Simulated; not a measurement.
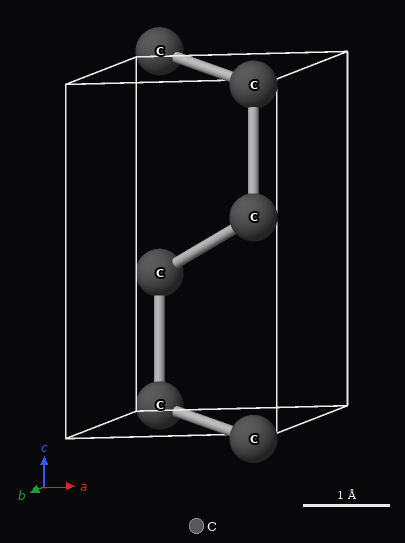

The image is a ball-and-stick drawing of a crystal, viewed from a general direction. The parallelepiped is the conventional unit cell.

Treated as bonds: C–C up to 1.76 Å (cut-off distances).

Question: Determine the atoms per cell.

Answer: 4 (carbon), counting shared atoms by their share.

Question: State the space group and its number.

Answer: P6_3/mmc (No. 194), with C on 4f.

Question: Name the structure type.

Answer: Hexagonal diamond (lonsdaleite type).

Question: What is the topology of the bonding, in broad terms?

Answer: The bonds build a three-dimensional framework.

The model was built from a structure as deposited in the Crystallography Open Database. Earlier steps of the study may have refined or changed the cell and positions. It was the input of a calculation with the program.
